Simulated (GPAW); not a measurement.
**Cost against accuracy in the optics of BaTe**

How far do the settings move the optical read-outs of BaTe? The cell comes from an older database entry, whose edges can differ from later determinations, mostly by under a per cent.

Program: GPAW 26.7.0. Level of theory: DFT, PBE, plane-wave PAW (GPAW data sets), scalar-relativistic, RPA, optical limit. Results are calculated unless marked as measured.

The database entry behind the starting cell differs from later determinations by our own check (about 2.5 % short), so it need not match the best structure at ambient conditions.

### 1. Starting point

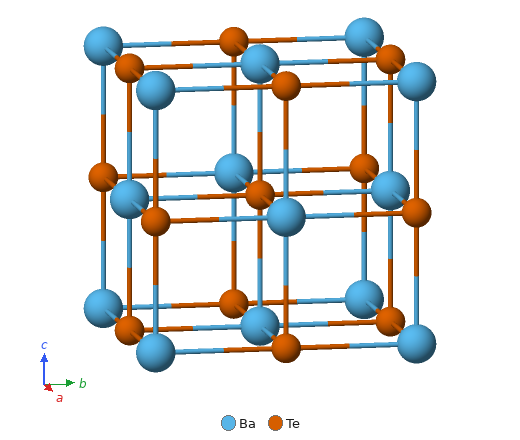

The cell as given, slightly off an axis (barium blue, tellurium orange). This picture shows the conventional cell, with its axes. Some periodic images of atoms are drawn too.

As a file:

```cif
data_structure
_symmetry_space_group_name_H-M 'P 1'
_symmetry_Int_Tables_number 1
_cell_length_a 4.8225
_cell_length_b 4.8225
_cell_length_c 4.8225
_cell_angle_alpha 60.000
_cell_angle_beta 60.000
_cell_angle_gamma 60.000
_cell_volume 79.30
loop_
_atom_site_label
_atom_site_type_symbol
_atom_site_fract_x
_atom_site_fract_y
_atom_site_fract_z
_atom_site_occupancy
Ba1 Ba 0.00000 0.00000 0.00000 1
Te2 Te 0.50000 0.50000 0.50000 1
```

### 2. Bands for the response

The response needs many more empty bands than the density does.

This step: DFT, PBE, plane-wave PAW (GPAW data sets), scalar-relativistic, bands at fixed density (GPAW 26.7.0).

nscf.py

```python
from ase.dft.bandgap import bandgap
from gpaw import GPAW, FermiDirac

calc = GPAW('gs.gpw').fixed_density(kpts={'size': (9, 9, 9), 'gamma': True}, nbands=72, convergence={'bands': 66},
                                    occupations=FermiDirac(0.001), txt='nscf.txt')
print('gap (eV)', bandgap(calc, output=None)[0])
print('direct gap (eV)', bandgap(calc, direct=True, output=None)[0])
print('top band over the Fermi level (eV)', min(calc.get_eigenvalues(kpt=k)[65] for k in range(len(calc.get_ibz_k_points()))) - calc.get_fermi_level())
calc.write('full.gpw', mode='all')
```

On the command line:

```sh
OMP_NUM_THREADS=1 python nscf.py
```

Numbers of over 12 decimals in the logs are rounded to 6 here.

Output:

```text
Diagonalizing LCAO Hamiltonian
Converting LCAO to pw mode
convergence criteria:
- Maximum integral of absolute [eigenst]ate change: 4e-08 eV^2 / valence electron
maximum number of iterations: 150

SCF iterations
|iter     |      energy | eigst |  dens |
|iter:   1||             | +4.09 |       |
|iter:   2||             | +2.89 |       |
|iter:   3||             | +1.79 |       |
[...]
|iter:  25||             | -6.99 |       |
|iter:  26||             | -7.24 |       |
|iter:  27||             | -7.46c|       |
SCF steps: 27
  __  _  _
 | _ |_)|_||  |
 |__||  | ||/\| - 26.7.0

Versions:
  Python: 3.12.14
  ASE:    3.29.0
  Numpy:  2.5.5
  Scipy:  1.18.1
  Libxc:  7.0.0

Input parameters:
  mode=PW(ecut=500.0),
  convergence={'bands': 66},
  gpts=array([25, 25, 25]),
  kpts=MonkhorstPack(size=(9, 9, 9), gamma=True),
  maxiter=150,
  nbands=72,
  occupations=Occupations(name='fermi-dirac', width=0.001, fixmagmom=False),
  parallel={},
  xc=XC(name='PBE')

--- standard output ---
gap (eV) 1.385864
direct gap (eV) 1.759554
top band over the Fermi level (eV) 38.801824
```

Elapsed: 3.5 min, on 1 thread of Arm Neoverse V1, shared host; peak memory 0.25 GiB.

This step gave:

```
gap on the k-mesh      : 1.386 eV
direct gap on the mesh : 1.760 eV
```

### 3. Dielectric function, RPA

Local fields let the induced charge screen the field inside the cell, which as a rule lowers ε, most along directions where the density is uneven.

This step: DFT, PBE, plane-wave PAW (GPAW data sets), scalar-relativistic, RPA, optical limit (GPAW 26.7.0).

df.py

```python
from gpaw.response.df import DielectricFunction

df = DielectricFunction('full.gpw', frequencies={'type': 'nonlinear', 'domega0': 0.03, 'omega2': 8},
                        ecut=50,
                        eta=0.15,
                        nbands=66,
                        txt='df.txt')
for direction in ['x']:
    df.get_dielectric_function(xc='RPA', direction=direction, filename=f'df_{direction}.csv')
```

On the command line:

```sh
OMP_NUM_THREADS=1 python df.py
```

Output:

```text
Using integrator: PointIntegrator
NonLinearFrequencyDescriptor(from 0.000 to 72.933 eV, 510 points)
Nonperiodic BCs:  [False False False]
Using integrator: PointIntegrator
NonLinearFrequencyDescriptor(from 0.000 to 72.933 eV, 510 points)
Nonperiodic BCs:  [False False False]

Calculating chi0 body with:
    Ground state adapter containing:
    Number of spins: 1
    Number of kpoints: 729
    Number of irreducible kpoints: 35
    Number of completely occupied states: 8
    Number of partially occupied states: 8

    Linear response parametrization:
    q_c: [0.0, 0.0, 0.0]
[...]
Calculating chi0 optical extensions with:
    Ground state adapter containing:
    Number of spins: 1
    Number of kpoints: 729
    Number of irreducible kpoints: 35
    Number of completely occupied states: 8
    Number of partially occupied states: 8

    Linear response parametrization:
    Number of frequency points: 510
    Planewave cutoff: 50.0
    Number of bands: 66
    Number of planewaves: 59
    Broadening (eta): 0.15
Integrating chi0 head and wings.

Symmetries of q_c:
    Direct symmetries (Uq -> q): 48
    Indirect symmetries (TUq -> q): 0
In total 48 allowed symmetries.

35 groups of equivalent kpoints. 95.198903% reduction.

Integral kind: spectral function wings
```

Run time: 16 s. Hardware: 1 thread; peak memory 0.32 GiB.

This step gave:

| Quantity | Value |
| --- | --- |
| electronic dielectric constant ε∞, mean over x, y and z (by symmetry where fewer were run) | 5.962 |
| main peak of Im epsilon, first axis | 5.047 eV |

The Im ε, E ∥ x has structure finer than the step of the table below, so its rows give means over 1 eV, whole bins alone (the curve runs from 0 to 14.0 eV). Peaks (eV: height): 4.6: 6.82, 5.0: 7.30, 6.1: 7.25.

Values under the direct gap are tails of Lorentzian lines. The Im ε, E ∥ x by photon energy; means over each step:

| photon energy (eV) | Im ε, E ∥ x |
| --- | --- |
| 1 | 0.166 |
| 2 | 1.71 |
| 3 | 3.27 |
| 4 | 5.00 |
| 5 | 6.61 |
| 6 | 6.60 |
| 7 | 4.93 |
| 8 | 2.13 |
| 9 | 1.33 |
| 10 | 1.34 |
| 11 | 0.796 |
| 12 | 0.659 |
| 13 | 0.862 |

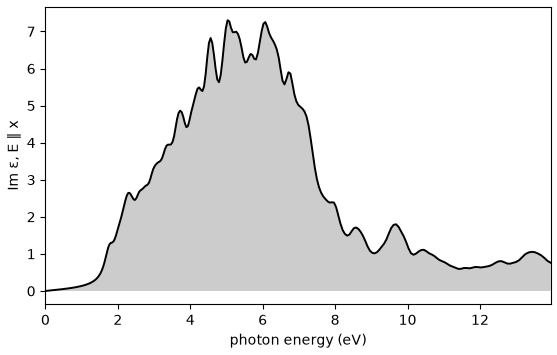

Im ε, E ∥ x against photon energy.

### 4. Scissors of 0.4 eV

A scissors shift moves all empty bands up rigidly, as a cheap stand-in for the quasiparticle correction.

df.py, as its differences from that of step 3:

```diff
@@ -6,2 +6,3 @@
                         nbands=66,
+                        eshift=0.4,
                         txt='df.txt')
```

On the command line:

```sh
OMP_NUM_THREADS=1 python df.py
```

Output:

```text
Using integrator: PointIntegrator
NonLinearFrequencyDescriptor(from 0.000 to 72.933 eV, 510 points)
Nonperiodic BCs:  [False False False]
Using integrator: PointIntegrator
NonLinearFrequencyDescriptor(from 0.000 to 72.933 eV, 510 points)
Nonperiodic BCs:  [False False False]

Calculating chi0 body with:
    Ground state adapter containing:
    Number of spins: 1
    Number of kpoints: 729
    Number of irreducible kpoints: 35
    Number of completely occupied states: 8
    Number of partially occupied states: 8

    Linear response parametrization:
    q_c: [0.0, 0.0, 0.0]
[...]
Calculating chi0 optical extensions with:
    Ground state adapter containing:
    Number of spins: 1
    Number of kpoints: 729
    Number of irreducible kpoints: 35
    Number of completely occupied states: 8
    Number of partially occupied states: 8

    Linear response parametrization:
    Number of frequency points: 510
    Planewave cutoff: 50.0
    Number of bands: 66
    Number of planewaves: 59
    Broadening (eta): 0.15
Integrating chi0 head and wings.

Symmetries of q_c:
    Direct symmetries (Uq -> q): 48
    Indirect symmetries (TUq -> q): 0
In total 48 allowed symmetries.

35 groups of equivalent kpoints. 95.198903% reduction.

Integral kind: spectral function wings
```

Wall time 17 s (1 thread); peak memory 0.32 GiB.

Numbers from this step:

- electronic dielectric constant ε∞, mean over x, y and z (by symmetry where fewer were run): 5.575
- main peak of Im epsilon, first axis: 5.449 eV

The Im ε has structure finer than the step of the table below, so its rows give means over 1 eV, whole bins alone (the curve runs from 0 to 14.0 eV). Peaks (eV: height): base run 4.6: 6.82, 5.0: 7.30, 6.1: 7.25; scissors of 0.4 eV 5.0: 6.82, 5.5: 7.34, 6.4: 7.26.

The runs together. Im ε against photon energy; means over each step:

| photon energy (eV) | base run | scissors of 0.4 eV |
| --- | --- | --- |
| 1 | 0.166 | 0.0895 |
| 2 | 1.71 | 0.845 |
| 3 | 3.27 | 2.77 |
| 4 | 5.00 | 4.29 |
| 5 | 6.61 | 6.14 |
| 6 | 6.60 | 6.68 |
| 7 | 4.93 | 5.97 |
| 8 | 2.13 | 3.15 |
| 9 | 1.33 | 1.49 |
| 10 | 1.34 | 1.43 |
| 11 | 0.796 | 0.969 |
| 12 | 0.659 | 0.641 |
| 13 | 0.862 | 0.754 |

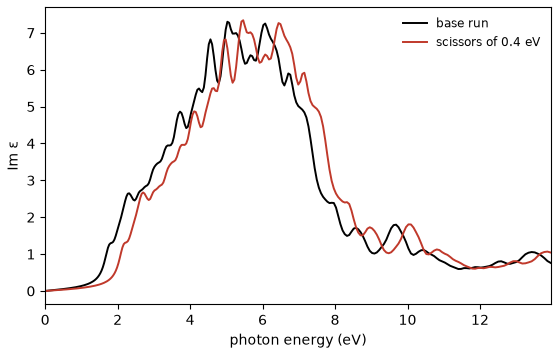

Im ε against photon energy.

ε∞ goes from 5.96 to 5.58 and the main peak goes from 5.05 to 5.45 eV, at about the same cost with the bands' step included (this step alone took 17 s, against 16 s).

### 5. Scissors of 0.8 eV

df.py, as its differences from that of step 4:

```diff
@@ -6,3 +6,3 @@
                         nbands=66,
-                        eshift=0.4,
+                        eshift=0.8,
                         txt='df.txt')
```

On the command line:

```sh
OMP_NUM_THREADS=1 python df.py
```

Output:

```text
Using integrator: PointIntegrator
NonLinearFrequencyDescriptor(from 0.000 to 72.933 eV, 510 points)
Nonperiodic BCs:  [False False False]
Using integrator: PointIntegrator
NonLinearFrequencyDescriptor(from 0.000 to 72.933 eV, 510 points)
Nonperiodic BCs:  [False False False]

Calculating chi0 body with:
    Ground state adapter containing:
    Number of spins: 1
    Number of kpoints: 729
    Number of irreducible kpoints: 35
    Number of completely occupied states: 8
    Number of partially occupied states: 8

    Linear response parametrization:
    q_c: [0.0, 0.0, 0.0]
[...]
Calculating chi0 optical extensions with:
    Ground state adapter containing:
    Number of spins: 1
    Number of kpoints: 729
    Number of irreducible kpoints: 35
    Number of completely occupied states: 8
    Number of partially occupied states: 8

    Linear response parametrization:
    Number of frequency points: 510
    Planewave cutoff: 50.0
    Number of bands: 66
    Number of planewaves: 59
    Broadening (eta): 0.15
Integrating chi0 head and wings.

Symmetries of q_c:
    Direct symmetries (Uq -> q): 48
    Indirect symmetries (TUq -> q): 0
In total 48 allowed symmetries.

35 groups of equivalent kpoints. 95.198903% reduction.

Integral kind: spectral function wings
```

Run time: 17 s. Hardware: 1 thread; peak memory 0.32 GiB.

Read-outs, printed or worked out from the files:

```
electronic dielectric constant ε∞, mean over x, y and z (by symmetry where fewer were run) : 5.256
main peak of Im epsilon, first axis                                                        : 5.850 eV
```

The Im ε has structure finer than the step of the table below, so its rows give means over 0.5 eV, whole bins alone (the curve runs from 0 to 14.0 eV). Peaks (eV: height): base run 4.56: 6.82, 5.03: 7.30, 6.07: 7.25; scissors of 0.8 eV 5.37: 6.86, 5.87: 7.35, 6.87: 7.30.

The runs together. Im ε against photon energy; means over each step:

| photon energy (eV) | base run | scissors of 0.8 eV |
| --- | --- | --- |
| 0.5 | 0.0533 | 0.0257 |
| 1.0 | 0.141 | 0.0574 |
| 1.5 | 0.549 | 0.108 |
| 2.0 | 1.75 | 0.235 |
| 2.5 | 2.62 | 0.989 |
| 3.0 | 3.25 | 2.28 |
| 3.5 | 4.20 | 2.80 |
| 4.0 | 4.88 | 3.65 |
| 4.5 | 6.07 | 4.52 |
| 5.0 | 6.67 | 5.31 |
| 5.5 | 6.48 | 6.29 |
| 6.0 | 6.82 | 7.01 |
| 6.5 | 6.12 | 6.39 |
| 7.0 | 5.11 | 6.91 |
| 7.5 | 3.22 | 5.71 |
| 8.0 | 2.16 | 4.53 |
| 8.5 | 1.60 | 2.64 |
| 9.0 | 1.16 | 1.83 |
| 9.5 | 1.54 | 1.53 |
| 10.0 | 1.27 | 1.17 |
| 10.5 | 1.04 | 1.66 |
| 11.0 | 0.782 | 1.10 |
| 11.5 | 0.615 | 0.975 |
| 12.0 | 0.644 | 0.698 |
| 12.5 | 0.757 | 0.634 |
| 13.0 | 0.815 | 0.688 |
| 13.5 | 1.01 | 0.783 |

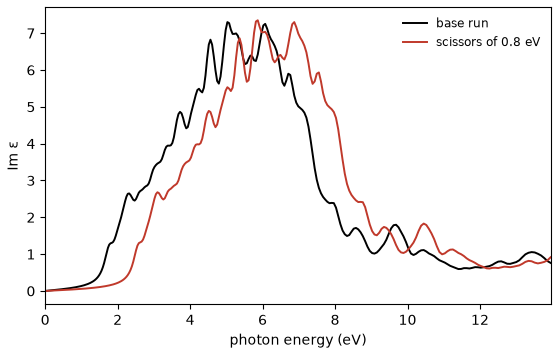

Im ε, plotted against photon energy.

ε∞ goes from 5.96 to 5.26 and the main peak goes from 5.05 to 5.85 eV, at about the same cost with the bands' step included (this step alone took 17 s, against 16 s).

### 6. Scissors of 1.2 eV

df.py, as its differences from that of step 5:

```diff
@@ -6,3 +6,3 @@
                         nbands=66,
-                        eshift=0.8,
+                        eshift=1.2,
                         txt='df.txt')
```

On the command line:

```sh
OMP_NUM_THREADS=1 python df.py
```

Output:

```text
Using integrator: PointIntegrator
NonLinearFrequencyDescriptor(from 0.000 to 72.933 eV, 510 points)
Nonperiodic BCs:  [False False False]
Using integrator: PointIntegrator
NonLinearFrequencyDescriptor(from 0.000 to 72.933 eV, 510 points)
Nonperiodic BCs:  [False False False]

Calculating chi0 body with:
    Ground state adapter containing:
    Number of spins: 1
    Number of kpoints: 729
    Number of irreducible kpoints: 35
    Number of completely occupied states: 8
    Number of partially occupied states: 8

    Linear response parametrization:
    q_c: [0.0, 0.0, 0.0]
[...]
Calculating chi0 optical extensions with:
    Ground state adapter containing:
    Number of spins: 1
    Number of kpoints: 729
    Number of irreducible kpoints: 35
    Number of completely occupied states: 8
    Number of partially occupied states: 8

    Linear response parametrization:
    Number of frequency points: 510
    Planewave cutoff: 50.0
    Number of bands: 66
    Number of planewaves: 59
    Broadening (eta): 0.15
Integrating chi0 head and wings.

Symmetries of q_c:
    Direct symmetries (Uq -> q): 48
    Indirect symmetries (TUq -> q): 0
In total 48 allowed symmetries.

35 groups of equivalent kpoints. 95.198903% reduction.

Integral kind: spectral function wings
```

Elapsed: 15 s, on 1 thread; peak memory 0.32 GiB.

Read-outs, printed or worked out from the files:

* electronic dielectric constant ε∞, mean over x, y and z (by symmetry where fewer were run): 4.987
* main peak of Im epsilon, first axis: 6.248 eV

The Im ε has structure finer than the step of the table below, so its rows give means over 1 eV, whole bins alone (the curve runs from 0 to 14.0 eV). Peaks (eV: height): base run 4.6: 6.82, 5.0: 7.30, 6.1: 7.25; scissors of 1.2 eV 5.8: 6.88, 6.2: 7.35, 7.3: 7.33.

The runs together. The Im ε by photon energy; means over each step:

| photon energy (eV) | base run | scissors of 1.2 eV |
| --- | --- | --- |
| 1 | 0.166 | 0.0432 |
| 2 | 1.71 | 0.141 |
| 3 | 3.27 | 1.30 |
| 4 | 5.00 | 3.04 |
| 5 | 6.61 | 4.67 |
| 6 | 6.60 | 6.51 |
| 7 | 4.93 | 6.70 |
| 8 | 2.13 | 5.55 |
| 9 | 1.33 | 2.58 |
| 10 | 1.34 | 1.39 |
| 11 | 0.796 | 1.43 |
| 12 | 0.659 | 0.917 |
| 13 | 0.862 | 0.649 |

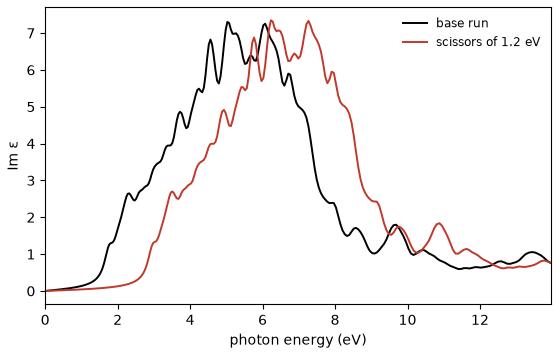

Im ε against photon energy.

ε∞ goes from 5.96 to 4.99 and the main peak goes from 5.05 to 6.25 eV, at about the same cost with the bands' step included (this step alone took 15 s, against 16 s).

### 7. Scissors of 1.6 eV

df.py, as its differences from that of step 6:

```diff
@@ -6,3 +6,3 @@
                         nbands=66,
-                        eshift=1.2,
+                        eshift=1.6,
                         txt='df.txt')
```

On the command line:

```sh
OMP_NUM_THREADS=1 python df.py
```

Output:

```text
Using integrator: PointIntegrator
NonLinearFrequencyDescriptor(from 0.000 to 72.933 eV, 510 points)
Nonperiodic BCs:  [False False False]
Using integrator: PointIntegrator
NonLinearFrequencyDescriptor(from 0.000 to 72.933 eV, 510 points)
Nonperiodic BCs:  [False False False]

Calculating chi0 body with:
    Ground state adapter containing:
    Number of spins: 1
    Number of kpoints: 729
    Number of irreducible kpoints: 35
    Number of completely occupied states: 8
    Number of partially occupied states: 8

    Linear response parametrization:
    q_c: [0.0, 0.0, 0.0]
[...]
Calculating chi0 optical extensions with:
    Ground state adapter containing:
    Number of spins: 1
    Number of kpoints: 729
    Number of irreducible kpoints: 35
    Number of completely occupied states: 8
    Number of partially occupied states: 8

    Linear response parametrization:
    Number of frequency points: 510
    Planewave cutoff: 50.0
    Number of bands: 66
    Number of planewaves: 59
    Broadening (eta): 0.15
Integrating chi0 head and wings.

Symmetries of q_c:
    Direct symmetries (Uq -> q): 48
    Indirect symmetries (TUq -> q): 0
In total 48 allowed symmetries.

35 groups of equivalent kpoints. 95.198903% reduction.

Integral kind: spectral function wings
```

It took 16 s on 1 thread; peak memory 0.32 GiB.

Numbers from this step:

| Property | Result |
| --- | --- |
| electronic dielectric constant ε∞, mean over x, y and z (by symmetry where fewer were run) | 4.755 |
| main peak of Im epsilon, first axis | 6.654 eV |

[end of part 1 of 2]

[Machine, clock and banner lines and Python warnings are left out of the logs.]

[Logs are printed without paths, hosts, clocks, repeated set-up lines and the standing remarks that a program may print on its own settings, such as how far it seeks lower states.]

[Hosts, paths, dates, database ids (printed as entryN), source tags and the programs' standing remarks are cut or masked in the printed files.]
